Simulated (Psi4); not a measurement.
# N2 (nitrogen) at CAM-B3LYP/def2-TZVPPD

What is the vertical ionisation energy of N2 (nitrogen) at CAM-B3LYP/def2-TZVPPD? 

The calculation is run with Psi4 1.11.

**What was measured.**

From NIST CCCBDB, for the gas: vertical ionisation energy 15.58 eV.

The results are compared with them further down.

## Step 1: The structure to begin with

N2 has 2 atoms, charge 0, and is taken as a singlet. As SMILES, `N#N`. The coordinates come from a PBE0-D4/def2-TZVP relaxation.

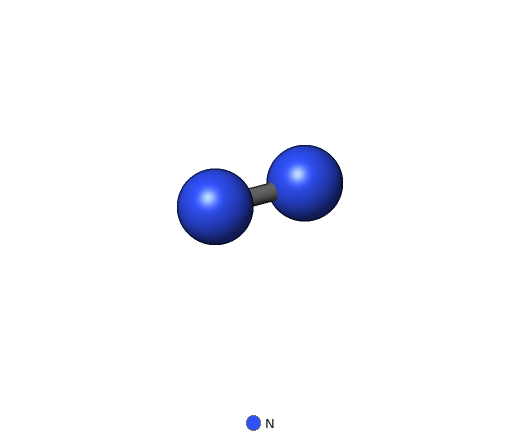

The structure, seen from a chosen angle (nitrogen blue).

## Step 2: Energy and gradient at CAM-B3LYP/def2-TZVPPD

run_ase.py

```python
import numpy as np
from ase.calculators.psi4 import Psi4
from ase import Atoms

a = Atoms(['N', 'N'], positions=[
    [0.465500, -0.150300, 0.239800],
    [-0.465500, 0.150300, -0.239800],
])
calc = Psi4(atoms=a, method='cam-b3lyp', basis='def2-TZVPPD', memory='1600MB', num_threads=1, charge=0, multiplicity=1, label='calc', reference='rks')
calc.psi4.set_options({'puream': True, 'e_convergence': 1e-09, 'd_convergence': 1e-08, 'scf_type': 'pk', 'dft_radial_points': 99, 'dft_spherical_points': 590})
a.calc = calc

forces = a.get_forces()
print(f'energy: {a.get_potential_energy():.6f} eV')
print('forces / eV A^-1')
print(np.round(forces, 5))
```

Started as:

```console
$ python run_ase.py
```

calc.dat:

```text
[...]
  Running in c1 symmetry.
[...]
  Nuclear repulsion =   23.798341769446314
[...]
  Multiplicity = 1
[...]
  Nalpha       = 7
  Nbeta        = 7
[...]
    Number of basis functions: 74
[...]
   @RKS iter   1:  -109.49958606724013   -6.16667e-01   3.84255e-03 DIIS/ADIIS
[...]
   @RKS iter   7:  -109.52995619559383   -1.00840e-10   4.77756e-09 DIIS
[...]
    Orbital Energies [Eh]
    ---------------------
    Doubly Occupied:
       1A    -14.497042     2A    -14.495119     3A     -1.216940
       4A     -0.629030     5A     -0.543550     6A     -0.543550
       7A     -0.510372
[...]
  @RKS Final Energy:  -109.52995619559383
   => Energetics <=
    Nuclear Repulsion Energy =             23.7983417694463135
    One-Electron Energy =                -194.8712925435070531
    Two-Electron Energy =                  71.6074218821667898
    DFT Exchange-Correlation Energy =     -10.0644273036998815
    Empirical Dispersion Energy =           0.0000000000000000
    VV10 Nonlocal Energy =                  0.0000000000000000
    Total Energy =                       -109.5299561955938259
[...]
 Multipole Moments:
 ------------------------------------------------------------------------------------
     Multipole            Electronic (a.u.)      Nuclear  (a.u.)        Total (a.u.)
 ------------------------------------------------------------------------------------
 L = 1.  Multiply by 2.5417464519 to convert [e a0] to [Debye]
 Dipole X            :         -0.0000000            0.0000000           -0.0000000
 Dipole Y            :          0.0000000            0.0000000            0.0000000
 Dipole Z            :         -0.0000000            0.0000000           -0.0000000
 Magnitude           :                                                    0.0000000
[...]
  -Total Gradient:
     Atom            X                  Y                   Z
    ------   -----------------  -----------------  -----------------
       1        0.008778536130    -0.002834401771     0.004522219051
       2       -0.008778536130     0.002834401771    -0.004522219051
[...]
```

Standard output:

```text
energy: -2980.461919 eV
forces / eV A^-1
[[-0.45141  0.14575 -0.23254]
 [ 0.45141 -0.14575  0.23254]]
```

It took 15 s on 1 thread of Intel Xeon Platinum 8259CL at 2.50GHz (Skylake/Cascade Lake), shared host; peak memory 0.54 GiB.

## Step 3: The doublet cation

job.py

```python
import psi4

psi4.set_memory(1600000000)
psi4.set_num_threads(1)
psi4.core.set_output_file('psi4.out', False)

molecule = psi4.geometry("""
1 2
N      0.465500    -0.150300     0.239800
N     -0.465500     0.150300    -0.239800
units angstrom
symmetry c1
""")

psi4.set_options({
    'basis': 'def2-TZVPPD',
    'reference': 'uks',
    'puream': True,
    'e_convergence': 1e-09,
    'd_convergence': 1e-08,
    'scf_type': 'pk',
    'dft_radial_points': 99,
    'dft_spherical_points': 590,
    'maxiter': 100,
})

e = psi4.gradient('CAM-B3LYP')
print('gradient / Eh bohr^-1')
print(e.np.round(6))
```

Started as:

```console
$ python job.py
```

psi4.out:

```text
[...]
  Running in c1 symmetry.
[...]
  Nuclear repulsion =   23.798341769446306
[...]
  Multiplicity = 2
[...]
  Nalpha       = 7
  Nbeta        = 6
[...]
    Number of basis functions: 74
[...]
   @UKS iter   1:  -108.92745747565949   -4.45386e-02   1.98113e-03 DIIS/ADIIS
[...]
   @UKS iter   8:  -108.94111133455044   -2.66738e-11   8.05855e-09 DIIS
[...]
   @S^2 Observed:                7.542665420E-01
[...]
    Orbital Energies [Eh]
    ---------------------
    Alpha Occupied:
       1A    -14.986814     2A    -14.984845     3A     -1.662025
       4A     -1.084688     5A     -0.980460     6A     -0.960795
       7A     -0.960795
    Alpha Virtual:
       8A     -0.379399     9A     -0.379399    10A     -0.143112
      11A     -0.088129    12A      0.010245    13A      0.028256
      14A      0.028256    15A      0.037461    16A      0.037461
      17A      0.084766    18A      0.084766    19A      0.132874
      20A      0.218838    21A      0.218838    22A      0.222702
      23A      0.222702    24A      0.247905    25A      0.271355
[...]
  @UKS Final Energy:  -108.94111133455044
   => Energetics <=
    Nuclear Repulsion Energy =             23.7983417694463064
    One-Electron Energy =                -188.6656511547791411
    Two-Electron Energy =                  65.7275521255043600
    DFT Exchange-Correlation Energy =      -9.8013540747219601
    Empirical Dispersion Energy =           0.0000000000000000
    VV10 Nonlocal Energy =                  0.0000000000000000
    Total Energy =                       -108.9411113345504418
[...]
 Multipole Moments:
 ------------------------------------------------------------------------------------
     Multipole            Electronic (a.u.)      Nuclear  (a.u.)        Total (a.u.)
 ------------------------------------------------------------------------------------
 L = 1.  Multiply by 2.5417464519 to convert [e a0] to [Debye]
 Dipole X            :          0.0000000            0.0000000            0.0000000
 Dipole Y            :         -0.0000000            0.0000000           -0.0000000
 Dipole Z            :          0.0000000            0.0000000            0.0000000
 Magnitude           :                                                    0.0000000
[...]
  -Total Gradient:
     Atom            X                  Y                   Z
    ------   -----------------  -----------------  -----------------
       1       -0.030923418025    -0.000000000002    -0.000000000005
       2        0.030923418025     0.000000000002     0.000000000006
[...]
```

On the terminal:

```text
gradient / Eh bohr^-1
[[-0.030923 -0.       -0.      ]
 [ 0.030923  0.        0.      ]]
```

Wall time 20 s (1 thread of Intel Xeon Platinum 8259CL at 2.50GHz (Skylake/Cascade Lake), shared host); peak memory 0.52 GiB.

## Step 4: Summary of results

Level: CAM-B3LYP/def2-TZVPPD.

| quantity | value |
| --- | --- |
| singlet N2: total energy | -109.52996 Eh |
| singlet N2: dipole moment | 0.00 D |
| singlet N2: HOMO energy | -13.89 eV |
| singlet N2: LUMO energy | 0.76 eV |
| singlet N2: HOMO–LUMO gap | 14.65 eV |
| singlet N2: largest force on an atom | 0.528 eV/Å |
| doublet cation: total energy | -108.94111 Eh |
| doublet cation: HOMO energy (highest over α and β) | -25.76 eV |
| doublet cation: LUMO energy (lowest over α and β) | -18.23 eV |
| doublet cation: ⟨S²⟩ | 0.754 |
| doublet cation: largest force on an atom | 1.590 eV/Å |
| vertical ionisation energy (to the doublet cation) | 16.023 eV |

Removing an electron at fixed nuclei costs 16.02 eV (370 kcal/mol). The largest force (singlet N2) is 0.53 eV/Å: the shape isn't a stationary point for this species at this level. −ε(HOMO) before ionisation, 13.89 eV, is 2.14 eV below this ionisation energy. The measured vertical value is 15.58 eV (NIST CCCBDB): this level is 0.44 eV (2.8 %) too high.
